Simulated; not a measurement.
# Screening in SnS2 (P6_3mc)

How strongly does SnS2 (P6_3mc) screen? Routes: perturbation theory, a sum over states and the RPA step of G0W0.

Program: an electronic-structure code. Level of theory: linear response on LDA, plane waves, PAW. Results are calculated unless marked as measured.

### Step 1. Set-up

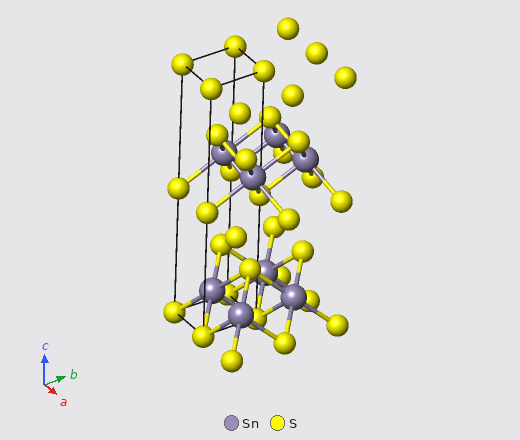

The starting structure, seen slightly off an axis (tin purple, sulfur yellow). 2×2×1 cells are drawn. Bonds to atoms that aren't drawn are left out. Some periodic images of atoms are drawn too.

The structure was relaxed with LDA. This is not the form that SnS2 usually takes at ambient conditions. The runs that relaxed it are not among those shown. The default PAW set here is soft_2. Its files were made with PBE.

### Step 2. Response to a homogeneous field

ε∞ sets how strongly the crystal screens. Perturbation theory gives it with local fields and without a sum over empty bands.

This step: dielectric response by perturbation theory, LDA, plane waves, PAW.

input.yaml reads:

```yaml
crystal:
  lattice:
    - [3.6329521129, 0.0, 0.0]
    - [-1.8164760564, 3.1462288205, 0.0]
    - [0.0, 0.0, 11.4301507373]
  atoms:
    - { symbol: Sn, position: [0.3333333333, 0.6666666667, 0.6251043855] }
    - { symbol: Sn, position: [0.6666666667, 0.3333333333, 0.1251043855] }
    - { symbol: S, position: [0.6666666667, 0.3333333333, 0.7532371345] }
    - { symbol: S, position: [0.3333333333, 0.6666666667, 0.2532371345] }
    - { symbol: S, position: [0.0, 0.0, -0.00333952] }
    - { symbol: S, position: [0.0, 0.0, 0.49666048] }
kpoints:
  mp_grid: { grid: [6, 6, 2] }
hamiltonian:
  xc: lda
scf:
  occupations: { method: fixed }
dielectric: {}
```

On the command line:

```sh
dft run input.yaml --threads 3 --pin off --max-ram 92160MiB --backend cuda --events-out ev --progress --plain --runs-dir out --devices 1 --max-vram 13GiB
```

Numbers of over 12 decimals in the logs are rounded to 6 here.

Output:

```text
GPUs: using 1 of 1 available (devices: 1).
Engine: dft, x86_64-unknown-linux-gnu
Pseudopotentials: kind: paw
Pseudopotential: Sn, paw, valence charge 14, recommended cutoff 420 eV (normal), Sn.paw
Pseudopotential: S, paw, valence charge 6, recommended cutoff 420 eV (normal), S.paw
Functional definition: SPW92
  exchange = slater_x
  correlation = pw_c
device memory: the entry about to start is reckoned to put 1.5 GiB on a device that reports 45.7 GiB free (of which the cap on the GPU budget leaves the run 13.0 GiB)
GPU FFT provider: cuFFT
GPU libraries: cuBLAS 13.8.2, cuFFT 12.4.0, cuSOLVER 12.3.4
Crystal: 6 atoms, lattice volume = 130.648 Å³
Basis set: ecut = 420 eV, 2499 PW (Γ), exchange–correlation on 50×50×160 points (8 copies of the dense FFT grid, shifted against one another)
Bands: 32, of which v1, the nominal top of the filled ones, is band 26 counted from 1 (25 counted from 0)
Symmetry: 12 space group operations
k-points: 26 of 72 (irreducible under 2 space group operations, time reversal used)
Non-local potential: Sn, projectors of the file, l = 0: 2, l = 1: 2, l = 2: 2, l = 3: 2
Non-local potential: S, projectors of the file, l = 0: 2, l = 1: 2, l = 2: 2
PAW form: soft (Blöchl's): semilocal exchange-correlation on the pseudo side does not see the compensation charge
PAW frozen core: Sn, regenerated for the run's functional, and the local potential with it (the file was generated under x = pbe(κ = 0.804, μ = 0.219515), c = pbe(β = 0.066725))
PAW frozen core: S, regenerated for the run's functional, and the local potential with it (the file was generated under x = pbe(κ = 0.804, μ = 0.219515), c = pbe(β = 0.066725))
PAW one-centre angular grid: Sn, 590 points (default); XC on 64 Gauss nodes
PAW one-centre angular grid: S, 110 points (default); XC on 64 Gauss nodes
Initial density: superposition of atomic densities (neutral atoms: chi_scale 0, normalization atom), corrected by the library's trained network
Initial wavefunctions: pseudopotential atomic-orbital guess
GPU buffer pool allocated for 50000 grid points (all kernels)
GPU transforms: local potential and band sums: pruned to the plane-wave sphere, on 25×25×80
Functional: x = slater, c = lda
SCF iter   1: F=—  HF=-15239.608697 eV  |F-HF|=—  |Δ(HF+E_count)|=         —  Δρ=7.92e-3  dr2=8.35e-2  ethr=1.77e-3  ⟨swp⟩=4.0  Hψ=3073  notcnv=0  defer=104
preconditioner: auto → Resta (q_TF=auto, 2.340 Å⁻¹)  ε∞=3.3  [insulator: Δε(μ)=0.792 eV  Ē_g=15.468 eV  n_scr=38 (ndim 8)  ℏωp=23.4 eV  f_vac=0.017  ε∞_Penn≈3.3]
SCF iter   2: F=—  HF=-15239.586732 eV  |F-HF|=—  |Δ(HF+E_count)|=   2.20e-2  Δρ=3.50e-3  dr2=1.08e-2  ethr=1.61e-4  ⟨swp⟩=2.4  Hψ=1232  notcnv=0  defer=104
SCF iter   3: F=—  HF=-15239.583635 eV  |F-HF|=—  |Δ(HF+E_count)|=   3.10e-3  Δρ=7.27e-4  dr2=5.35e-4  ethr=2.08e-5  ⟨swp⟩=2.0  Hψ=1508  notcnv=0  defer=104
SCF iter   4: F=—  HF=-15239.583562 eV  |F-HF|=—  |Δ(HF+E_count)|=   7.36e-5  Δρ=1.83e-4  dr2=4.20e-5  ethr=1.03e-6  ⟨swp⟩=2.7  Hψ=1394  notcnv=0  defer=104
SCF iter   5: F=—  HF=-15239.583462 eV  |F-HF|=—  |Δ(HF+E_count)|=   1.00e-4  Δρ=3.97e-5  dr2=2.57e-6  ethr=8.09e-8  ⟨swp⟩=2.0  Hψ=1352  notcnv=0  defer=80
SCF iter   6: F=—  HF=-15239.583585 eV  |F-HF|=—  |Δ(HF+E_count)|=   1.24e-4  Δρ=1.19e-5  dr2=2.36e-7  ethr=4.95e-9  ⟨swp⟩=2.2  Hψ=1496  notcnv=0  defer=58
SCF iter   7: F=—  HF=-15239.583585 eV  |F-HF|=—  |Δ(HF+E_count)|=   2.66e-8  Δρ=4.54e-6  dr2=5.33e-8  ethr=4.54e-10  ⟨swp⟩=2.0  Hψ=1449  notcnv=0  defer=58
SCF iter   8: F=—  HF=-15239.583585 eV  |F-HF|=—  |Δ(HF+E_count)|=   5.78e-9  Δρ=1.52e-6  dr2=3.01e-9  ethr=1.03e-10  ⟨swp⟩=2.0  Hψ=1041  notcnv=0  defer=58
SCF iter   9: F=—  HF=-15239.583585 eV  |F-HF|=—  |Δ(HF+E_count)|=   2.07e-9  Δρ=3.46e-7  dr2=2.32e-10  ethr=5.79e-12  ⟨swp⟩=2.0  Hψ=1456  notcnv=0  defer=58
SCF iter  10: F=-15239.583585 eV  HF=-15239.583585 eV  |F-HF|=3.64e-12  |Δ(HF+E_count)|=  3.27e-11  Δρ=6.96e-8  dr2=7.17e-12  ethr=1.00e-12  ⟨swp⟩=8.8  Hψ=3073  notcnv=0
SCF 1 converged in 10 iterations: F = -15239.583585 eV  dr2 = 7.17e-12
  greatest PAW one-centre occupation: 0.994 electrons in one spin orbital (limit 2), on the Sn atom at site 1 (counted from 0), in its partial waves of l = 2
the response reads at least the filled bands of the reference SCF and the lowest empty band at each k-point, and that SCF's band table does not vouch for those bands. The notice of the band table in this run's record says why
device memory: the entry about to start is reckoned to put 0.1 GiB (of the 0.1 GiB reckoned in all, the device holds 0.1 GiB already) on a device that reports 46.8 GiB free (of which the cap on the GPU budget leaves the run 13.0 GiB)
device memory: the entry about to start is reckoned to put 1.5 GiB (of the 1.5 GiB reckoned in all, the device holds 0.1 GiB already) on a device that reports 46.8 GiB free (of which the cap on the GPU budget leaves the run 13.0 GiB)
DFPT response loops at Γ: preconditioner auto → Resta (q_TF=auto, 2.340 Å⁻¹)  ε∞=8.4 (no band partly filled); β = 1.00, the filter's whole step (`scf.mixing.beta` (0.50) is not read by the response loops at its default; to damp them type it under 1.00, their step now; it binds the ground state too); Broyden in place of MSR1
── the response to a field inside a basis, on 10×10×4 k-points: an SCF that follows is theirs, and a resumed run solves both again ──
device memory: the entry about to start is reckoned to put 0.4 GiB on a device that reports 55.4 GiB free (of which the cap on the GPU budget leaves the run 13.0 GiB)
GPU FFT provider: cuFFT
GPU libraries: cuBLAS 13.8.2, cuFFT 12.4.0, cuSOLVER 12.3.4
Bands: 27, of which v1, the nominal top of the filled ones, is band 26 counted from 1 (25 counted from 0)
k-points: 60 of 400 (irreducible under 4 space group operations, time reversal used)
Initial density: handed on by an earlier stage of this run
Initial wavefunctions: pseudopotential atomic-orbital guess (no wavefunctions were taken with the density)
GPU buffer pool allocated for 50000 grid points (all kernels)
GPU transforms: band sums: pruned to the plane-wave sphere, on 25×25×80
Eigensolver: Dense (60 Hₖ)
SCF iter   1: F=—  HF=-15239.562880 eV  |F-HF|=—  |Δ(HF+E_count)|=         —  Δρ=2.56e-4  dr2=7.09e-5  ethr=1.00e-1
preconditioner: auto → Resta (q_TF=auto, 2.340 Å⁻¹)  ε∞=4.1  [insulator: Δε(μ)=0.991 eV  Ē_g=13.263 eV  n_scr=38 (ndim 8)  ℏωp=23.4 eV  f_vac=0.014  ε∞_Penn≈4.1]
SCF iter   2: F=—  HF=-15239.562868 eV  |F-HF|=—  |Δ(HF+E_count)|=   1.16e-5  Δρ=1.38e-4  dr2=1.52e-5  ethr=1.36e-7
SCF iter   3: F=—  HF=-15239.562867 eV  |F-HF|=—  |Δ(HF+E_count)|=   1.06e-6  Δρ=3.28e-5  dr2=1.21e-6  ethr=2.92e-8
SCF iter   4: F=-15239.562867 eV  HF=-15239.562867 eV  |F-HF|=7.11e-9  |Δ(HF+E_count)|=   4.92e-8  Δρ=5.47e-6  dr2=4.75e-8  ethr=2.33e-9
SCF 1 converged in 4 iterations: F = -15239.562867 eV  dr2 = 4.75e-8
  greatest PAW one-centre occupation: 0.995 electrons in one spin orbital (limit 2), on the Sn atom at site 1 (counted from 0), in its partial waves of l = 2
device memory: the entry about to start is reckoned to put 0.1 GiB (of the 0.2 GiB reckoned in all, the device holds 0.1 GiB already) on a device that reports 51.2 GiB free (of which the cap on the GPU budget leaves the run 12.8 GiB)
device memory: the entry about to start is reckoned to put 2.5 GiB on a device that reports 53.1 GiB free (of which the cap on the GPU budget leaves the run 12.8 GiB)
DFPT response loops at Γ: preconditioner auto → Resta (q_TF=auto, 2.340 Å⁻¹)  ε∞=7.8 (no band partly filled); β = 1.00, the filter's whole step (`scf.mixing.beta` (0.50) is not read by the response loops at its default; to damp them type it under 1.00, their step now; it binds the ground state too); Broyden in place of MSR1
SCF converged after 10 iterations
Free energy (F): -15239.583585 eV
Harris-Foulkes:  -15239.583585 eV  (|F-HF|=3.64e-12)
Internal energy: -15239.583585 eV  (E = F + TS)
E sigma→0 (E₀):  -15239.583585 eV
Fermi energy:    6.978451 eV
--- Per-component energies (eV) ---
  E_band       = -223.519263
  E_kinetic    = 806.701468
  E_local      = -3017.105426  (includes V_loc(G=0)·N_el)
  E_nonlocal   = 66.712603
  E_hartree    = 1608.096725
  E_xc         = -1140.108193
  E_vxc        = -545.405265  (∫ρ·V_xc dr)
  E_paw        = -10276.770690  (= ΣΔE_a)
  E_vpaw       = -750.616027  (= ΣTr[D̂ρ^β])
  E_aug_tail   = 0.000005  (compensation charges beyond the density's cutoff)
  E_ewald      = -3288.572664
  E_core_change = 1.462587  (= ΣΔE_core)
  E_smearing   = -0.000000  (= −TS)
  E_closure    = -0.000000  (closes the sum)
  Σ components = -15239.583585   (vs F -15239.583585, Δ=0.00e0)
--- Band table (eV; the first three rows and the last of 26) ---
  k-point 0: bands = [... 22 lower, 6.4243, 6.6213, 6.6213, 6.9785, 8.5697, 9.9365, 10.2209, 10.4249, ... 2 higher]
  k-point 1: bands = [... 22 lower, 6.5408, 6.5408, 6.5408, 6.5408, 9.4229, 9.4229, 10.3138, 10.3138, ... 2 higher]
  k-point 2: bands = [... 22 lower, 5.6658, 6.4506, 6.7610, 6.9382, 9.4693, 9.6820, 11.1318, 11.4145, ... 2 higher]
  k-point 25: bands = [... 22 lower, 5.4920, 5.4920, 6.3985, 6.3985, 9.0745, 9.0745, 12.1154, 12.1154, ... 2 higher]
--- Dielectric response (ions clamped): 3 representative field directions + reference, inside a basis on a mesh of 400 k-points (Σ response iterations 18) ---
  ε∞ (high-frequency dielectric tensor):
        9.237838    -0.000000    -0.000000
       -0.000000     9.237838     0.000000
       -0.000000     0.000000     7.665394
  Born effective charges Z* (e; rows j = field, columns β = displacement):
    site 0:
         4.88321   -0.00000   -0.00000
        -0.00000    4.88321   -0.00000
        -0.00000   -0.00000    1.98177
    site 1:
         4.88321   -0.00000   -0.00000
        -0.00000    4.88321    0.00000
        -0.00000    0.00000    1.98177
    site 2:
        -2.46370    0.00000    0.00000
         0.00000   -2.46370    0.00000
         0.00000    0.00000   -0.95856
    site 3:
        -2.46370    0.00000    0.00000
         0.00000   -2.46370   -0.00000
         0.00000   -0.00000   -0.95856
    site 4:
        -2.41951    0.00000    0.00000
         0.00000   -2.41951   -0.00000
         0.00000   -0.00000   -1.02320
    site 5:
        -2.41951    0.00000    0.00000
         0.00000   -2.41951    0.00000
         0.00000    0.00000   -1.02320
  Z* charge neutrality: 1.347e-2 e pre-enforcement
  solved inside a basis spanned on kpoints, on 10×10×4 k-points, its susceptibility summed on 18×18×6: ε∞ is read to err by 3.5e-2, Z* by 3.0e-2 e (field_mesh: kpoints solves on kpoints); Z* is corrected for what the basis lacks
```

It took 38 s on 1 × NVIDIA H100 80GB HBM3 (shared by 6 runs) with 3 threads of AMD EPYC 7R13 (Zen 3), shared host; peak memory 2.2 GiB.

This step gave:

- stated error of ε∞: 0.035

One over ε∞ averages 0.12, well under the quarter of exact exchange in PBE0, which by this rule of thumb may open the gap too far.

High-frequency dielectric tensor:

```
9.24 0.00 0.00
0.00 9.24 0.00
0.00 0.00 7.67
```

Born effective charge (e), principal values of the symmetric part by kind of site:

| atom | atoms with these values | low | middle | high | mean |
| --- | --- | --- | --- | --- | --- |
| Sn1 | 2 | 1.98 | 4.88 | 4.88 | 3.92 |
| S3 | 2 | -2.46 | -2.46 | -0.96 | -1.96 |
| S5 | 2 | -2.42 | -2.42 | -1.02 | -1.95 |

In full for S5:

```
-2.42  0.00  0.00
 0.00 -2.42  0.00
 0.00  0.00 -1.02
```

### Step 3. Independent-particle spectrum

The independent-particle spectrum shows where the oscillator strength lies, before excitons and local fields.

This step: independent-particle optics on LDA, plane waves, PAW.

input.yaml: that of step 2 with these lines changed.

```diff
@@ -13,3 +13,3 @@
 kpoints:
-  mp_grid: { grid: [6, 6, 2] }
+  mp_grid: { grid: [12, 12, 2] }
 hamiltonian:
@@ -18,2 +18,4 @@
   occupations: { method: fixed }
-dielectric: {}
+  n_extra_bands: 89
+output:
+  optics: { e_range: [0, 25], de: 0.1, sigma: 0.2 }
```

Output:

```text
[...]
GPUs: using 1 of 1 available (devices: 1).
[...]
GPU FFT provider: cuFFT
GPU libraries: cuBLAS 13.8.2, cuFFT 12.4.0, cuSOLVER 12.3.4
Crystal: 6 atoms, lattice volume = 130.648 Å³
Basis set: ecut = 420 eV, 2499 PW (Γ)
Bands: 115, of which v1, the nominal top of the filled ones, is band 26 counted from 1 (25 counted from 0)
Symmetry: 12 space group operations
[...]
k-points: 38 of 288
[...]
GPU buffer pool allocated for 50000 grid points (all kernels)
[...]
SCF iter   1: F=—  HF=-15239.626658 eV  |F-HF|=—  |Δ(HF+E_count)|=         —  Δρ=7.88e-3  dr2=8.29e-2  ethr=1.77e-3  ⟨swp⟩=4.6  Hψ=15405  notcnv=0  defer=3303
[...]
SCF iter  10: F=-15239.598048 eV  HF=-15239.598048 eV  |F-HF|=5.46e-12  |Δ(HF+E_count)|=  5.46e-12  Δρ=3.02e-8  dr2=1.05e-12  ethr=1.00e-12  ⟨swp⟩=17.0  Hψ=42438  notcnv=0
SCF 1 converged in 10 iterations: F = -15239.598048 eV  dr2 = 1.05e-12
[...]
Optics k sum: 0 of 38 k-points
Optics k sum: 2 of 38 k-points
[...]
Optics k sum: 38 of 38 k-points
[...]
SCF converged after 10 iterations
Free energy (F): -15239.598048 eV
[...]
Internal energy: -15239.598048 eV  (E = F + TS)
E sigma→0 (E₀):  -15239.598048 eV
Fermi energy:    6.983968 eV
[...]
--- Band table (eV; the first three rows and the last of 38) ---
  k-point 0: bands = [... 22 lower, 6.4214, 6.6184, 6.6184, 6.9760, 8.5684, 9.9352, 10.2204, 10.4244, ... 85 higher]
  k-point 1: bands = [... 22 lower, 6.5379, 6.5379, 6.5379, 6.5379, 9.4215, 9.4215, 10.3134, 10.3134, ... 85 higher]
  k-point 2: bands = [... 22 lower, 6.2812, 6.4723, 6.7034, 6.9840, 9.0737, 9.9025, 10.6514, 10.8398, ... 85 higher]
  k-point 37: bands = [... 22 lower, 5.9168, 5.9168, 5.9223, 5.9223, 9.1808, 9.1808, 12.7057, 12.7057, ... 85 higher]
```

Elapsed: 43 s, on 1 × NVIDIA H100 80GB HBM3 (shared by 6 runs) with 3 threads; peak memory 2 GiB.

Numbers from this step:

```
ε∞ without local fields (xx, yy, zz)                                   : 9.979, 9.979, 10.05
electrons in the f-sum (xx, yy, zz)                                    : 43.81, 43.81, 43.83
bands in the explicit sum (the static value is completed to all bands) : 115
```

The sum gives ε∞ = 9.98 and 10.05 without local fields.

The ε₂ has structure finer than the step of the table below, so its rows give means over 2 eV, whole bins alone (the curve runs from 0 to 25 eV). Peaks (eV: height): xx=yy 4.2: 19.0; zz 2.4: 9.29, 6.1: 16.3.

Independent particles, no local fields, Gaussian width 0.2 eV. Table of ε₂ by photon energy; means over each step:

| photon energy (eV) | xx=yy | zz |
| --- | --- | --- |
| 2 | 2.31 | 5.05 |
| 4 | 12.3 | 5.69 |
| 6 | 11.4 | 13.3 |
| 8 | 4.42 | 4.94 |
| 10 | 2.92 | 3.32 |
| 12 | 1.32 | 1.39 |
| 14 | 0.815 | 0.738 |
| 16 | 0.387 | 0.372 |
| 18 | 0.246 | 0.285 |
| 20 | 0.153 | 0.165 |
| 22 | 0.0940 | 0.0901 |
| 24 | 0.0759 | 0.0830 |

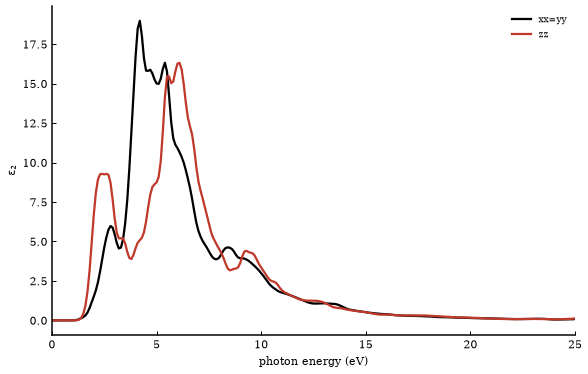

ε₂ against photon energy.

The loss function has structure finer than the step of the table below, so its rows give means over 2.5 eV, whole bins alone (the curve runs from 0 to 25 eV). Peaks (eV: height): xx=yy 18.50: 4.68; zz 19.10: 4.06.

Independent particles, no local fields, Gaussian width 0.2 eV. Loss function against photon energy; means over each step:

| photon energy (eV) | xx=yy | zz |
| --- | --- | --- |
| 2.5 | 0.0164 | 0.0473 |
| 5.0 | 0.0601 | 0.0510 |
| 7.5 | 0.153 | 0.122 |
| 10.0 | 0.213 | 0.210 |
| 12.5 | 0.414 | 0.366 |
| 15.0 | 0.835 | 0.875 |
| 17.5 | 3.20 | 3.00 |
| 20.0 | 2.40 | 2.52 |
| 22.5 | 0.448 | 0.416 |

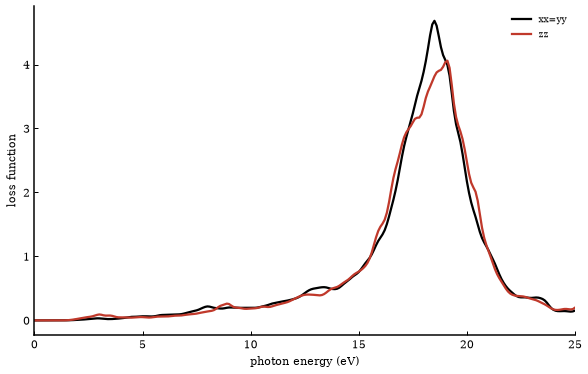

Loss function against photon energy.

(Continued in part 2 of 2.)

[Paths, hosts, dates, memory and timing lines, banners, echoed tables and standing remarks are left out of the program output.]

[Logs are printed without paths, hosts, clocks, repeated set-up lines and the standing remarks that a program may print on its own settings, such as how far it seeks lower states.]

[Runs of the session that timed out or met a known fault of the program may be left out.]

[Cells called generated may have been cut or substituted from an entry of the Crystallography Open Database or the Materials Project.]

[Hosts, paths, dates, database ids (printed as entryN), source tags and the programs' standing remarks are cut or masked in the printed files.]
